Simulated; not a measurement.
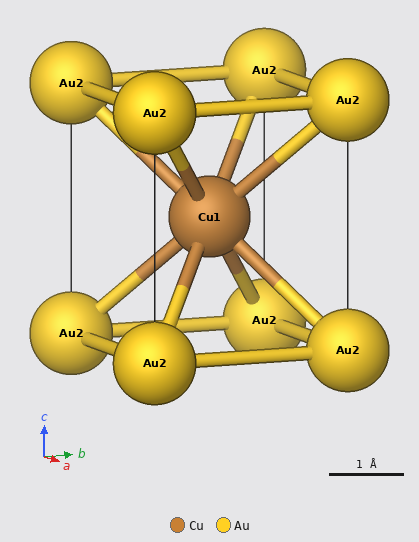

**Figure 1.** The input geometry (ball-and-stick view of the cell of the calculation, seen slightly off an axis; atoms are numbered from 1 in the order of the input). An atom can appear more than once, as a periodic image.

**Single-point calculation, with input and output: CuAu**

- system: CuAu (P4/mmm, 2 atoms in the cell)
- method: DFT PBEsol, scalar-relativistic, plane waves, PAW, no spin polarisation

The structure derives from an entry of the Crystallography Open Database. It belongs to a series of runs on one base structure; here: ratio of the length along z to the lengths across it x 0.92, volume and fractional coordinates fixed. Figures and captions count atoms from 1; the log counts them from 0 in places.

Input file:
```yaml
crystal:
  lattice:
    - [2.8789144236, 0.0, 0.0]
    - [0.0, 2.8789144236, 0.0]
    - [0.0, 0.0, 3.4715595213]
  atoms:
    - { symbol: Cu, position: [0.5, 0.5, 0.5] }
    - { symbol: Au, position: [0.0, 0.0, 0.0] }
basis:
  ecutwfc: 420
kpoints:
  mp_grid: { grid: [18, 18, 14] }
hamiltonian:
  xc: pbesol
scf:
  occupations: { method: gaussian, width: 0.15 }
output:
  forces: true
  stress: true
  eigenvalues: true
  write_density: true
  write_potential: true
  elf: true
  volumetric_format: npy
```

Launched with:
```bash
dft run input.yaml --threads 1 --pin off --max-ram 2560MiB --backend cpu --events-out ev --progress --plain --runs-dir out
```

The program's output:
```
Engine: dft, aarch64-unknown-linux-gnu
Pseudopotentials: kind: paw
Pseudopotential: Cu, paw, valence charge 19, recommended cutoff 420 eV (normal), Cu.paw
Pseudopotential: Au, paw, valence charge 19, recommended cutoff 420 eV (normal), Au.paw
Functional definition: PBEsol
  exchange = pbesol_x
  correlation = pbesol_c
Crystal: 2 atoms, lattice volume = 28.773 Å³
Basis set: ecut = 420 eV, 559 PW (Γ), exchange–correlation on 40×40×48 points (8 copies of the dense FFT grid, shifted against one another)
Bands: 23, of which v1, the nominal top of the filled ones, is band 19 counted from 1 (18 counted from 0)
Symmetry: 16 space group operations
Space group: P4/mmm (ITA 123), of the structure as read, at distance tolerance 3.1e-5 Å
k-points: 440 of 4536
Non-local potential: Cu, projectors of the file, l = 0: 3, l = 1: 2, l = 2: 3, l = 3: 1
Non-local potential: Au, projectors of the file, l = 0: 3, l = 1: 2, l = 2: 2, l = 3: 1
PAW form: soft (Blöchl's): semilocal exchange-correlation on the pseudo side does not see the compensation charge
PAW frozen core: Cu, regenerated for the run's functional, and the local potential with it (the file was generated under x = pbe(κ = 0.804, μ = 0.2195149727645171), c = pbe(β = 0.06672455060314922))
PAW frozen core: Au, regenerated for the run's functional, and the local potential with it (the file was generated under x = pbe(κ = 0.804, μ = 0.2195149727645171), c = pbe(β = 0.06672455060314922))
PAW one-centre angular grid: Cu, 590 points (default); XC on 64 Gauss nodes
PAW one-centre angular grid: Au, 590 points (default); XC on 64 Gauss nodes
Initial density: superposition of atomic densities (neutral atoms: chi_scale 0, normalization atom), corrected by the library's trained network
Initial wavefunctions: pseudopotential atomic-orbital guess
Functional: x = pbesol(κ = 0.804, μ = 0.12345679012345678), c = pbesol(β = 0.046)
SCF iter   1: F=—  HF=-19595.990780 eV  |F-HF|=—  |Δ(HF+E_count)|=         —  Δρ=1.86e-2  dr2=6.05e-2  ethr=1.77e-3  ⟨swp⟩=4.9  Hψ=37323  notcnv=0
preconditioner: auto → Kerker (q_TF=auto, 2.858 Å⁻¹)  [metal: Δε(μ)=0.004 eV  Ē_g=10.658 eV  σ=0.150 eV  W_gap=0.02  n_scr=14 (ndim 8)  ℏωp=32.5 eV  f_vac=0.000  D(μ)=0.64/eV (n_scr^D=2)]
SCF iter   2: F=—  HF=-19595.980881 eV  |F-HF|=—  |Δ(HF+E_count)|=   9.90e-3  Δρ=3.11e-3  dr2=2.33e-3  ethr=1.59e-4  ⟨swp⟩=2.0  Hψ=16789  notcnv=0  defer=11
SCF iter   3: F=—  HF=-19595.980086 eV  |F-HF|=—  |Δ(HF+E_count)|=   7.94e-4  Δρ=2.37e-3  dr2=1.43e-3  ethr=6.12e-6  ⟨swp⟩=2.6  Hψ=17870  notcnv=0  defer=11
SCF iter   4: F=—  HF=-19595.979682 eV  |F-HF|=—  |Δ(HF+E_count)|=   4.05e-4  Δρ=3.33e-4  dr2=3.95e-5  ethr=3.76e-6  ⟨swp⟩=2.5  Hψ=13780  notcnv=0  defer=11
SCF iter   5: F=—  HF=-19595.979698 eV  |F-HF|=—  |Δ(HF+E_count)|=   1.62e-5  Δρ=1.11e-4  dr2=3.33e-6  ethr=1.04e-7  ⟨swp⟩=2.1  Hψ=14078  notcnv=0  defer=11
SCF iter   6: F=—  HF=-19595.979697 eV  |F-HF|=—  |Δ(HF+E_count)|=   7.77e-7  Δρ=3.12e-5  dr2=4.07e-7  ethr=8.77e-9  ⟨swp⟩=2.2  Hψ=17472  notcnv=0  defer=11
SCF iter   7: F=-19595.979697 eV  HF=-19595.979697 eV  |F-HF|=3.57e-8  |Δ(HF+E_count)|=   9.21e-8  Δρ=9.45e-6  dr2=5.00e-8  ethr=2.63e-10  ⟨swp⟩=8.5  Hψ=65486  notcnv=0
SCF 1 converged in 7 iterations: F = -19595.979697 eV  dr2 = 5.00e-8
  greatest PAW one-centre occupation: 1.001 electrons in one spin orbital (limit 2), on the Au atom at site 1 (counted from 0), in its partial waves of l = 0
```

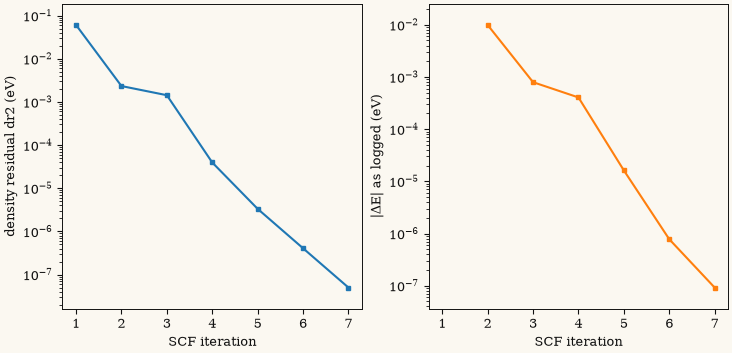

**Figure 2.** Convergence of the self-consistent field: density residual dr2 and size of the energy change against the SCF iteration. The residual falls at every step.

```
SCF converged after 7 iterations
Free energy (F): -19595.979697 eV
Harris-Foulkes:  -19595.979697 eV  (|F-HF|=3.57e-8)
Internal energy: -19595.972356 eV  (E = F + TS)
E sigma→0 (E₀):  -19595.976027 eV
Entropy (-TS):   -0.007341 eV (-3.670 meV/atom)
Fermi energy:    19.071498 eV
--- Per-component energies (eV) ---
  E_band       = -553.448398
  E_kinetic    = 904.642971
  E_local      = -5859.243074  (includes V_loc(G=0)·N_el)
  E_nonlocal   = 472.812015
  E_hartree    = 2569.004577
  E_xc         = -315.523395
  E_vxc        = -389.895484  (∫ρ·V_xc dr)
  E_paw        = -11195.531906  (= ΣΔE_a)
  E_vpaw       = -819.779518  (= ΣTr[D̂ρ^β])
  E_aug_tail   = 0.001592  (compensation charges beyond the density's cutoff)
  E_ewald      = -6172.650818
  E_core_change = 0.515681  (= ΣΔE_core)
  E_smearing   = -0.007341  (= −TS)
  E_closure    = -0.000000  (closes the sum)
  Σ components = -19595.979697   (vs F -19595.979697, Δ=0.00e0)
--- Forces (eV/Å), atoms counted from 1 ---
  atom   1  Cu     0.00000000     0.00000000     0.00000000
  atom   2  Au    -0.00000000     0.00000000     0.00000000
  max |Σ_I F_I| component: 2.84e-29 eV/Å
--- Stress (GPa, compression-positive) ---
       -2.497468       0.000000       0.000000
        0.000000      -2.497468       0.000000
        0.000000       0.000000      -1.447451
  P = ⅓ Tr σ = -2.1475 GPa (-21.475 kbar)
--- Band table (eV; the first three rows and the last of 440) ---
  k-point 0: bands = ["-92.9354", "-86.7867", "-50.4772", "-50.4648", "-50.4648", "-38.1611", "-38.1221", "-38.1221", "9.1513", "12.5468", "12.6507", "14.9115", "14.9115", "15.7639", "16.4149", "17.0296", "17.4107", "17.6118", "17.6118", "22.3760", "28.0430", "28.0430", "28.7407"]
  k-point 1: bands = ["-92.9355", "-86.7867", "-50.4773", "-50.4648", "-50.4648", "-38.1617", "-38.1221", "-38.1221", "9.2239", "12.5642", "12.6791", "14.9201", "14.9201", "15.7782", "16.3905", "17.0170", "17.3941", "17.5615", "17.5615", "21.9044", "28.1870", "28.1870", "29.3172"]
  k-point 2: bands = ["-92.9354", "-86.7867", "-50.4773", "-50.4648", "-50.4648", "-38.1634", "-38.1220", "-38.1220", "9.4380", "12.6141", "12.7604", "14.9456", "14.9456", "15.8202", "16.3210", "16.9789", "17.3458", "17.4225", "17.4225", "20.8245", "28.6063", "28.6063", "30.7095"]
  k-point 439: bands = ["-92.9339", "-86.7783", "-50.4771", "-50.4771", "-50.4758", "-38.2302", "-38.2302", "-38.1517", "12.6175", "13.2359", "13.2359", "15.5501", "15.7771", "15.7771", "16.1083", "16.9696", "17.1816", "17.3249", "24.0385", "24.5894", "24.5894", "24.7048", "25.6012"]
```

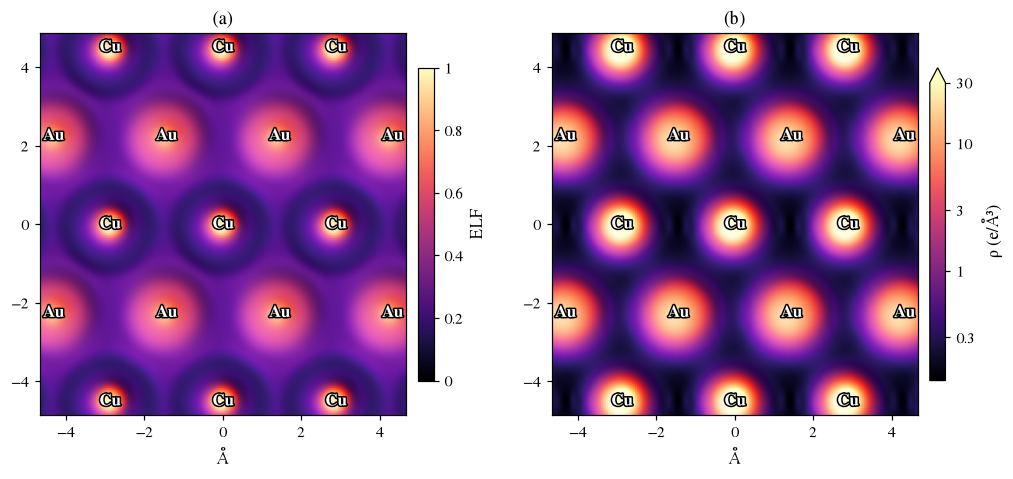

**Figure 3.** (a) electron localisation function; (b) valence charge density (pseudo) on the (011̄) plane of the conventional cell. Atoms in the plane: Cu and Au. Cu–Au (2.68 Å): ρ is about 0.32 e/Å³ halfway; the ELF is about 0.25 at the midpoint (no localised pair between them). Cu–Cu (2.88 Å): the density is about 0.14 e/Å³ at the midpoint; the ELF is about 0.20 at the midpoint (no localised pair between them). Au–Au (2.88 Å): the density is about 0.3 e/Å³ at the midpoint; the ELF is about 0.25 at the midpoint (no localised pair between them). Away from the nuclei the density in this plane falls to 0.14 e/Å³ at its lowest. The strong features right at Cu and Au lie inside the PAW spheres (semicore, d or f shells) and say nothing about bonding. In a PAW calculation such maps are meaningful between the atoms, not at the nuclei.

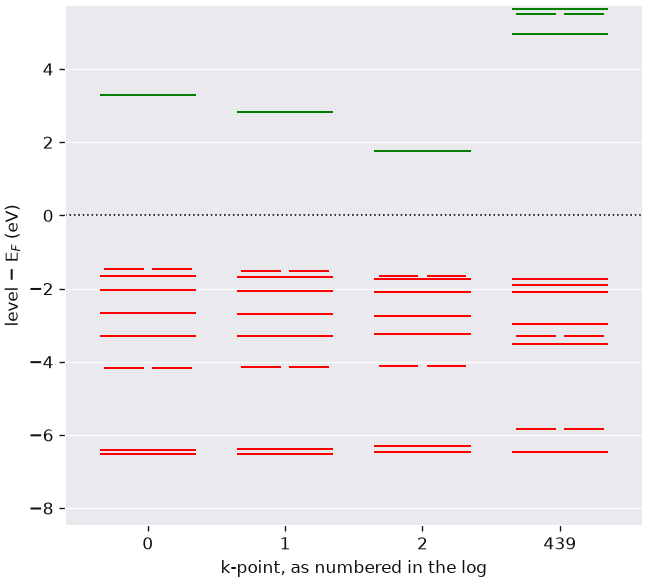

**Figure 4.** Kohn–Sham levels near the Fermi level (dotted) at the few k-points that the log prints; levels within 0.02 eV of each other stand side by side. The system is metallic on the full mesh.

Results in brief:

```json
{"quantity": "outcome", "value": "converged"}
{"quantity": "space group (tolerance 0.01 Å)", "value": "P4/mmm (123)"}
{"quantity": "electrons treated", "value": "38"}
{"quantity": "free energy", "value": "−19595.9797 eV"}
{"quantity": "Fermi energy", "value": "19.071 eV"}
{"quantity": "gap on the k-point mesh", "value": "none (metallic)"}
{"quantity": "pressure", "value": "−2.15 GPa"}
{"quantity": "largest force (length of the vector)", "value": "under 0.001 eV/Å"}
{"quantity": "hardware", "value": "1 thread of Arm Neoverse V1, 24 GiB of memory available, shared host"}
{"quantity": "wall time", "value": "19 s"}
{"quantity": "peak memory", "value": "0.48 GiB"}
```

Notes:

Spin–orbit coupling is left out, which matters for Au.
